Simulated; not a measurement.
## Mn: geometry relaxation (part 1 of 3)

- system: Mn (P6₃/mmc, 4 atoms in the cell)
- method: DFT r2SCAN, scalar-relativistic, plane waves, PAW, spin-polarised

The structure was made by swapping elements on the sites of another compound; it need not be a known phase. It belongs to a series of runs on one base structure; here: Cu -> Mn on all its sites, cell and atoms relaxed. Figures and captions count atoms from 1; the log counts them from 0 in places.

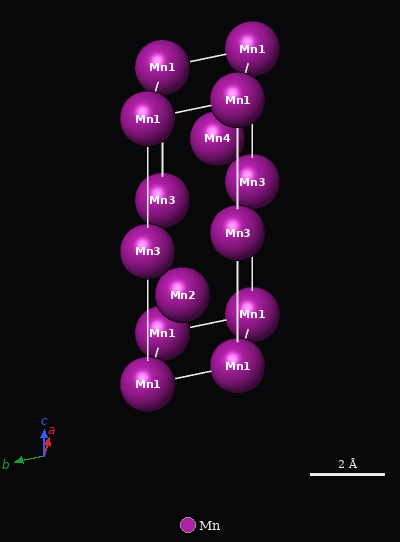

Fig. 1: The structure as given in the input (spheres-only view of the cell of the calculation, seen at an oblique angle; atoms are numbered from 1 in the order of the input). An atom can appear more than once, as a periodic image.

**The input**
```yaml
crystal:
  lattice:
    - [2.6191627415, 0.0, 0.0]
    - [-1.3095813708, 2.2682614707, 0.0]
    - [0.0, 0.0, 8.5574132297]
  atoms:
    - { symbol: Mn, position: [0.0, 0.0, 0.0], spin: 3.7 }
    - { symbol: Mn, position: [0.3333333333, 0.6666666667, 0.25], spin: 3.68 }
    - { symbol: Mn, position: [0.0, 0.0, 0.5], spin: 3.7 }
    - { symbol: Mn, position: [0.6666666667, 0.3333333333, 0.75], spin: 3.68 }
basis:
  ecutwfc: 500
kpoints:
  mp_grid: { grid: [12, 12, 4] }
hamiltonian:
  xc: r2scan
scf:
  occupations: { method: gaussian, width: 0.1 }
output:
  forces: true
  stress: true
  eigenvalues: true
  populations: true
magnetization:
  spin_polarized: true
relax:
  adjacent_minimum: "off"
  f_tol: 0.05
  max_steps: 60
  cell: { stress_tol: 0.5 }
```

Run as:
```bash
dft run input.yaml --threads 1 --pin off --max-ram 2560MiB --backend cpu --events-out ev --progress --plain --runs-dir out
```

**Output**
```
Engine: dft, x86_64-unknown-linux-gnu
Pseudopotentials: kind: paw
Pseudopotential: Mn, paw, valence charge 15, recommended cutoff 500 eV (meta_gga), Mn.paw
Functional definition: r2SCAN
  parameter k0 = 0.174
  parameter k1 = 0.065
  parameter a1 = 4.9479
  exchange = r2scan_x(k0 = k0, k1 = k1, a1 = a1)
  correlation = r2scan_c
Crystal: 4 atoms, lattice volume = 50.839 Å³
Basis set: ecut = 500 eV, 1279 PW (Γ), exchange–correlation on 80×80×256 points (64 copies of the dense FFT grid, shifted against one another)
Bands: 45, of which v1, the nominal top of the filled ones, is band 30 counted from 1 (29 counted from 0)
Symmetry: 24 space group operations
Space group: P63/mmc (ITA 194), of the structure as read, at distance tolerance 3.7e-5 Å
Magnetic group: BNS 194.263 (UNI 1493), of the structure as read, at distance tolerance 3.7e-5 Å
k-points: 57 of 576
Non-local potential: Mn, projectors of the file, l = 0: 3, l = 1: 2, l = 2: 3, l = 3: 1
PAW form: soft (Blöchl's): semilocal exchange-correlation on the pseudo side does not see the compensation charge
PAW frozen core: Mn, regenerated for the run's functional (the file was generated under x = pbe(κ = 0.804, μ = 0.2195149727645171), c = pbe(β = 0.06672455060314922))
PAW one-centre angular grid: Mn, 590 points (default); XC on 160 Gauss nodes
Initial density: superposition of atomic densities (chi_scale 0.1, normalization cell)
Starting moments: Σ|m| = 14.76 μB on 4 of 4 sites
Initial wavefunctions: pseudopotential atomic-orbital guess
Functional: x = r2scan, c = r2scan; τ floored in thin density (d = 2e-4 eV/Å³)
SCF iter   1: F=—  HF=-15612.616178 eV  |F-HF|=—  |Δ(HF+E_count)|=         —  Δρ=4.38e-2 (↑4.38e-2 ↓3.15e-2)  dr2=1.87e0  dr2_τ=1.89e-2  dr2_m=1.63e-1  M=13.312 μB ∫|m|=13.374 μB  β_m=1.00  ethr=3.10e-3  ⟨swp⟩=5.0  Hψ=16055  notcnv=0  defer=33
Mixer restart at iter 1: flushing history
preconditioner: auto → Kerker (q_TF=auto, 2.805 Å⁻¹)  [metal: Δε(μ)=0.010 eV  Ē_g=8.578 eV  σ=0.100 eV  W_gap=0.06  n_scr=12 (ndim 8)  ℏωp=27.6 eV  f_vac=0.000  D(μ)=5.90/eV (n_scr^D=66)]
spin=Collinear: Kerker preconditioning applied to the charge; magnetization (m = ρ↑ − ρ↓) channel mixes plain (no charge-response kernel on spin).
SCF iter   2: F=—  HF=-15612.802690 eV  |F-HF|=—  |Δ(HF+E_count)|=   1.87e-1  Δρ=2.20e-2 (↑9.73e-3 ↓2.20e-2)  dr2=2.55e-1  dr2_τ=5.87e-3  dr2_m=7.06e-2  M=13.258 μB ∫|m|=13.471 μB  β_m=1.00  ethr=3.10e-3  ⟨swp⟩=2.2  Hψ=8706  notcnv=0  defer=414  κ⁻¹=1.0e0(r=1)
SCF iter   3: F=—  HF=-15615.836797 eV  |F-HF|=—  |Δ(HF+E_count)|=         —  Δρ=1.59e-1 (↑1.59e-1 ↓9.83e-2)  dr2=1.97e0  dr2_τ=1.16e-1  dr2_m=7.56e0  M=8.579 μB ∫|m|=9.001 μB  β_m=1.00  ethr=4.25e-4  ⟨swp⟩=2.1  Hψ=7835  notcnv=0  defer=415
Mixer restart at iter 3: flushing history
SCF iter   4: F=—  HF=-15616.255405 eV  |F-HF|=—  |Δ(HF+E_count)|=   4.19e-1  Δρ=1.99e-1 (↑1.99e-1 ↓7.22e-2)  dr2=6.27e0  dr2_τ=1.12e-1  dr2_m=8.15e0  M=13.187 μB ∫|m|=13.465 μB  β_m=0.56  ethr=8.33e-5  ⟨swp⟩=3.5  Hψ=13146  notcnv=0  defer=421
SCF iter   5: F=—  HF=-15614.563813 eV  |F-HF|=—  |Δ(HF+E_count)|=    1.69e0  Δρ=8.62e-2 (↑8.62e-2 ↓2.96e-2)  dr2=1.51e0  dr2_τ=4.14e-2  dr2_m=1.43e0  M=13.250 μB ∫|m|=13.506 μB  β_m=1.00  ethr=8.33e-5  ⟨swp⟩=3.2  Hψ=12694  notcnv=0  defer=435  κ⁻¹=1.0e0(r=1)
SCF iter   6: F=—  HF=-15614.120432 eV  |F-HF|=—  |Δ(HF+E_count)|=   4.43e-1  Δρ=1.30e-2 (↑1.30e-2 ↓6.61e-3)  dr2=1.21e-1  dr2_τ=8.49e-4  dr2_m=1.41e-2  M=13.448 μB ∫|m|=13.718 μB  β_m=1.00  ethr=8.33e-5  ⟨swp⟩=2.9  Hψ=11063  notcnv=0  defer=428  κ⁻¹=1.3e-2(r=2)
SCF iter   7: F=—  HF=-15614.562038 eV  |F-HF|=—  |Δ(HF+E_count)|=         —  Δρ=1.88e-2 (↑1.88e-2 ↓1.10e-2)  dr2=6.06e-2  dr2_τ=1.60e-3  dr2_m=9.08e-2  M=13.903 μB ∫|m|=14.184 μB  β_m=1.00  ethr=8.33e-5  ⟨swp⟩=2.0  Hψ=10374  notcnv=0  defer=426
Mixer restart at iter 7: flushing history
SCF iter   8: F=—  HF=-15614.462112 eV  |F-HF|=—  |Δ(HF+E_count)|=   9.99e-2  Δρ=8.77e-3 (↑8.77e-3 ↓5.07e-3)  dr2=4.14e-2  dr2_τ=5.38e-4  dr2_m=1.49e-2  M=13.726 μB ∫|m|=14.017 μB  β_m=1.00  ethr=8.33e-5  ⟨swp⟩=2.0  Hψ=9723  notcnv=0  defer=428
SCF iter   9: F=—  HF=-15614.464535 eV  |F-HF|=—  |Δ(HF+E_count)|=   2.42e-3  Δρ=3.75e-3 (↑3.75e-3 ↓3.68e-3)  dr2=8.93e-3  dr2_τ=1.61e-4  dr2_m=4.46e-3  M=13.605 μB ∫|m|=13.900 μB  β_m=1.00  ethr=6.90e-5  ⟨swp⟩=2.8  Hψ=9340  notcnv=0  defer=428  κ⁻¹=1.0e0(r=1)
SCF iter  10: F=—  HF=-15614.463628 eV  |F-HF|=—  |Δ(HF+E_count)|=   9.07e-4  Δρ=1.91e-3 (↑1.91e-3 ↓1.37e-3)  dr2=2.16e-3  dr2_τ=3.59e-5  dr2_m=4.75e-4  M=13.527 μB ∫|m|=13.823 μB  β_m=1.00  ethr=1.49e-5  ⟨swp⟩=2.6  Hψ=8918  notcnv=0  defer=428  κ⁻¹=1.2e-1(r=2)
SCF iter  11: F=—  HF=-15614.464240 eV  |F-HF|=—  |Δ(HF+E_count)|=   6.12e-4  Δρ=9.22e-4 (↑8.11e-4 ↓9.22e-4)  dr2=8.05e-4  dr2_τ=2.05e-5  dr2_m=9.89e-6  M=13.501 μB ∫|m|=13.798 μB  β_m=1.00  ethr=3.61e-6  ⟨swp⟩=2.4  Hψ=7956  notcnv=0  defer=428  κ⁻¹=4.7e-3(r=3)
SCF iter  12: F=—  HF=-15614.466520 eV  |F-HF|=—  |Δ(HF+E_count)|=   2.28e-3  Δρ=3.46e-4 (↑3.46e-4 ↓2.70e-4)  dr2=9.13e-5  dr2_τ=1.42e-6  dr2_m=8.60e-6  M=13.500 μB ∫|m|=13.794 μB  β_m=1.00  ethr=1.34e-6  ⟨swp⟩=2.0  Hψ=9046  notcnv=0  defer=428  κ⁻¹=8.9e-4(r=4)
SCF iter  13: F=—  HF=-15614.466646 eV  |F-HF|=—  |Δ(HF+E_count)|=   1.26e-4  Δρ=1.92e-4 (↑1.85e-4 ↓1.92e-4)  dr2=3.57e-5  dr2_τ=6.48e-7  dr2_m=1.39e-6  M=13.503 μB ∫|m|=13.797 μB  β_m=1.00  ethr=1.52e-7  ⟨swp⟩=2.0  Hψ=8625  notcnv=0  defer=428  κ⁻¹=1.1e-4(r=5)
SCF iter  14: F=—  HF=-15614.466697 eV  |F-HF|=—  |Δ(HF+E_count)|=   5.04e-5  Δρ=1.37e-4 (↑1.37e-4 ↓1.32e-4)  dr2=1.79e-5  dr2_τ=2.17e-7  dr2_m=3.16e-6  M=13.500 μB ∫|m|=13.795 μB  β_m=1.00  ethr=5.95e-8  ⟨swp⟩=2.0  Hψ=8564  notcnv=0  defer=428  κ⁻¹=3.1e-5(r=6)
SCF iter  15: F=—  HF=-15614.466702 eV  |F-HF|=—  |Δ(HF+E_count)|=   5.61e-6  Δρ=5.25e-5 (↑5.25e-5 ↓5.05e-5)  dr2=4.83e-6  dr2_τ=4.09e-8  dr2_m=5.35e-8  M=13.497 μB ∫|m|=13.792 μB  β_m=1.00  ethr=2.99e-8  ⟨swp⟩=2.0  Hψ=8566  notcnv=0  defer=428  κ⁻¹=1.8e-5(r=7)
SCF iter  16: F=—  HF=-15615.297964 eV  |F-HF|=—  |Δ(HF+E_count)|=         —  Δρ=7.26e-2 (↑7.26e-2 ↓4.76e-2)  dr2=2.22e-1  dr2_τ=2.55e-2  dr2_m=1.66e0  M=11.302 μB ∫|m|=11.676 μB  β_m=1.00  ethr=8.05e-9  ⟨swp⟩=2.3  Hψ=7747  notcnv=0  defer=428
Mixer restart at iter 16: flushing history
SCF iter  17: F=—  HF=-15614.581260 eV  |F-HF|=—  |Δ(HF+E_count)|=   7.17e-1  Δρ=6.19e-2 (↑6.19e-2 ↓2.99e-2)  dr2=3.55e-1  dr2_τ=1.40e-2  dr2_m=9.55e-1  M=12.897 μB ∫|m|=13.201 μB  β_m=1.00  ethr=8.33e-5  ⟨swp⟩=2.6  Hψ=10666  notcnv=0  defer=428
SCF iter  18: F=—  HF=-15614.288048 eV  |F-HF|=—  |Δ(HF+E_count)|=   2.93e-1  Δρ=1.89e-2 (↑1.89e-2 ↓5.15e-3)  dr2=1.18e-1  dr2_τ=3.16e-3  dr2_m=3.84e-2  M=13.280 μB ∫|m|=13.566 μB  β_m=1.00  ethr=8.33e-5  ⟨swp⟩=2.0  Hψ=10784  notcnv=0  defer=426  κ⁻¹=1.0e0(r=1)
SCF iter  19: F=—  HF=-15614.297603 eV  |F-HF|=—  |Δ(HF+E_count)|=   9.55e-3  Δρ=6.80e-3 (↑6.80e-3 ↓4.46e-3)  dr2=2.99e-2  dr2_τ=6.34e-4  dr2_m=1.15e-3  M=13.445 μB ∫|m|=13.731 μB  β_m=1.00  ethr=8.33e-5  ⟨swp⟩=2.1  Hψ=9114  notcnv=0  defer=426  κ⁻¹=2.7e-2(r=2)
SCF iter  20: F=—  HF=-15614.419436 eV  |F-HF|=—  |Δ(HF+E_count)|=   1.22e-1  Δρ=2.66e-3 (↑1.95e-3 ↓2.66e-3)  dr2=3.79e-3  dr2_τ=9.39e-5  dr2_m=3.29e-4  M=13.493 μB ∫|m|=13.785 μB  β_m=1.00  ethr=4.98e-5  ⟨swp⟩=2.0  Hψ=9900  notcnv=0  defer=426  κ⁻¹=2.0e-3(r=3)
SCF iter  21: F=—  HF=-15614.462786 eV  |F-HF|=—  |Δ(HF+E_count)|=   4.33e-2  Δρ=1.03e-3 (↑9.98e-4 ↓1.03e-3)  dr2=7.64e-4  dr2_τ=1.54e-5  dr2_m=6.71e-5  M=13.472 μB ∫|m|=13.768 μB  β_m=1.00  ethr=6.32e-6  ⟨swp⟩=2.0  Hψ=9863  notcnv=0  defer=424  κ⁻¹=3.3e-4(r=4)
SCF iter  22: F=—  HF=-15614.466439 eV  |F-HF|=—  |Δ(HF+E_count)|=   3.65e-3  Δρ=4.69e-4 (↑3.35e-4 ↓4.69e-4)  dr2=9.59e-5  dr2_τ=3.58e-6  dr2_m=3.16e-5  M=13.475 μB ∫|m|=13.772 μB  β_m=1.00  ethr=1.27e-6  ⟨swp⟩=2.0  Hψ=8705  notcnv=0  defer=424  κ⁻¹=5.7e-5(r=5)
SCF iter  23: F=—  HF=-15614.466596 eV  |F-HF|=—  |Δ(HF+E_count)|=   1.57e-4  Δρ=2.20e-4 (↑1.51e-4 ↓2.20e-4)  dr2=2.87e-5  dr2_τ=5.88e-7  dr2_m=6.06e-6  M=13.489 μB ∫|m|=13.785 μB  β_m=1.00  ethr=1.60e-7  ⟨swp⟩=2.0  Hψ=8684  notcnv=0  defer=424  κ⁻¹=9.3e-6(r=6)
SCF iter  24: F=—  HF=-15614.466709 eV  |F-HF|=—  |Δ(HF+E_count)|=   1.13e-4  Δρ=1.14e-4 (↑9.11e-5 ↓1.14e-4)  dr2=8.74e-6  dr2_τ=1.38e-7  dr2_m=2.48e-6  M=13.498 μB ∫|m|=13.793 μB  β_m=1.00  ethr=4.79e-8  ⟨swp⟩=2.0  Hψ=8580  notcnv=0  defer=424  κ⁻¹=3.7e-6(r=7)
SCF iter  25: F=—  HF=-15614.466687 eV  |F-HF|=—  |Δ(HF+E_count)|=   2.18e-5  Δρ=8.33e-5 (↑5.08e-5 ↓8.33e-5)  dr2=5.89e-6  dr2_τ=8.38e-8  dr2_m=6.06e-7  M=13.498 μB ∫|m|=13.793 μB  β_m=1.00  ethr=1.46e-8  ⟨swp⟩=2.0  Hψ=8575  notcnv=0  defer=424  κ⁻¹=3.6e-7(r=8)
SCF iter  26: F=—  HF=-15614.466705 eV  |F-HF|=—  |Δ(HF+E_count)|=         —  Δρ=3.94e-5 (↑3.05e-5 ↓3.94e-5)  dr2=2.27e-6  dr2_τ=1.02e-8  dr2_m=1.52e-7  M=13.496 μB ∫|m|=13.791 μB  ethr=9.82e-9  ⟨swp⟩=2.0  Hψ=8574  notcnv=0  defer=424
Mixer restart at iter 26: flushing history
SCF iter  27: F=—  HF=-15614.466705 eV  |F-HF|=—  |Δ(HF+E_count)|=         —  Δρ=4.64e-5 (↑4.64e-5 ↓4.40e-5)  dr2=2.56e-6  dr2_τ=2.91e-8  dr2_m=3.32e-7  M=13.497 μB ∫|m|=13.792 μB  β_m=1.00  ethr=8.05e-9  ⟨swp⟩=3.6  Hψ=13348  notcnv=0  defer=309
SCF iter  28: F=—  HF=-15614.466706 eV  |F-HF|=—  |Δ(HF+E_count)|=   8.06e-7  Δρ=3.18e-5 (↑3.05e-5 ↓3.18e-5)  dr2=1.54e-6  dr2_τ=1.57e-8  dr2_m=4.70e-8  M=13.497 μB ∫|m|=13.792 μB  β_m=1.00  ethr=4.26e-9  ⟨swp⟩=1.0  Hψ=6042  notcnv=0  defer=308  κ⁻¹=1.0e0(r=1)
SCF iter  29: F=—  HF=-15614.466707 eV  |F-HF|=—  |Δ(HF+E_count)|=   1.73e-6  Δρ=1.86e-5 (↑1.66e-5 ↓1.86e-5)  dr2=4.32e-7  dr2_τ=4.53e-9  dr2_m=1.05e-8  M=13.497 μB ∫|m|=13.792 μB  β_m=1.00  ethr=2.57e-9  ⟨swp⟩=2.0  Hψ=8508  notcnv=0  defer=308  κ⁻¹=5.6e-2(r=2)
SCF iter  30: F=—  HF=-15614.466708 eV  |F-HF|=—  |Δ(HF+E_count)|=   5.44e-7  Δρ=1.23e-5 (↑9.34e-6 ↓1.23e-5)  dr2=2.06e-7  dr2_τ=1.22e-9  dr2_m=5.25e-9  M=13.497 μB ∫|m|=13.792 μB  β_m=1.00  ethr=7.19e-10  ⟨swp⟩=2.0  Hψ=8511  notcnv=0  defer=307  κ⁻¹=1.3e-2(r=3)
SCF iter  31: F=—  HF=-15614.466708 eV  |F-HF|=—  |Δ(HF+E_count)|=   9.79e-8  Δρ=6.85e-6 (↑6.78e-6 ↓6.85e-6)  dr2=5.73e-8  dr2_τ=4.69e-10  dr2_m=6.01e-9  M=13.497 μB ∫|m|=13.792 μB  β_m=1.00  ethr=3.44e-10  ⟨swp⟩=2.1  Hψ=6518  notcnv=0  defer=307  κ⁻¹=2.9e-3(r=4)
SCF iter  32: F=-15614.466708 eV  HF=-15614.466708 eV  |F-HF|=1.24e-9  |Δ(HF+E_count)|=   6.33e-9  Δρ=7.15e-6 (↑7.15e-6 ↓5.85e-6)  dr2=3.97e-8  dr2_τ=6.25e-10  dr2_m=6.69e-9  M=13.497 μB ∫|m|=13.792 μB  ethr=9.56e-11  ⟨swp⟩=6.7  Hψ=20731  notcnv=0
SCF 1 converged in 32 iterations: F = -15614.466708 eV  dr2 = 3.97e-8
  greatest PAW one-centre occupation: 1.003 electrons in one spin orbital (limit 2), on the Mn atom at site 2 (counted from 0), in its partial waves of l = 1
relax step   1: F+E_penalty+E_count = -15614.46670803 eV  Δ(F+E_penalty+E_count) = +0.000e0 eV  max|allowed force component| = 8.789e-17 eV/Å  Δτ_max = 0.0000 Å  P = +19.744 GPa  Ω = 50.839 Å³  (32 SCF iters, dr2 threshold 1.00e-7 eV, accepted)
Crystal: 4 atoms, lattice volume = 55.873 Å³
Basis set: ecut = 500 eV, 1389 PW (Γ), exchange–correlation on 80×80×256 points (64 copies of the dense FFT grid, shifted against one another)
Initial density: handed on by an earlier stage of this run
Starting moments: Σ|m| = 14.76 μB on 4 of 4 sites; this step starts from the density that it was given
Initial wavefunctions: those handed on with the density
iter 1 solved again at ethr=5.54e-4 eV; its pass at ethr=3.10e-3 eV (dr2=3.33e-1 eV) is discarded
```

Run time: the r2SCAN cell relaxation behind this (4 atoms in its input) took 8.5 min of wall time on one thread of Intel Xeon at 2.5 GHz (Skylake/Cascade Lake), with a peak memory of 0.79 GiB. The host was shared with other jobs. The program was a development build.
